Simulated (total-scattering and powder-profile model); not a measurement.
# The size of a MnC₄N₆ particle from small-angle scattering

A sphere 1.2 nm across, with 59 atoms, was cut from crystalline MnC₄N₆, and its scattering of X-rays was summed over all pairs of atoms. It lies in vacuum.

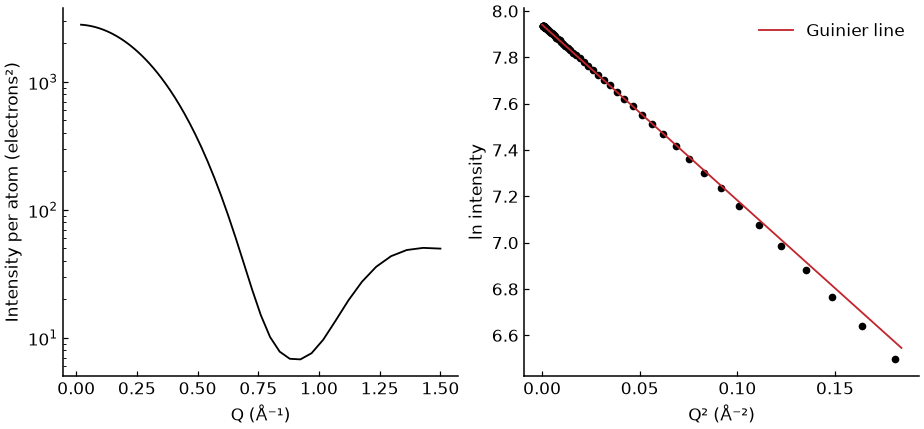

At small Q the intensity follows exp(−Q²R_g²/3). The slope of ln I against Q² is −7.6 Å², so R_g = √(3 × 7.6) = 4.8 Å; the atoms' positions give 4.7 Å. For a smooth sphere R_g = √(3/5) R, 4.6 Å for the radius of 6 Å. Whether MnC₄N₆ takes this structure at room conditions isn't tested here.

Unless a measurement is named, the values are calculated.
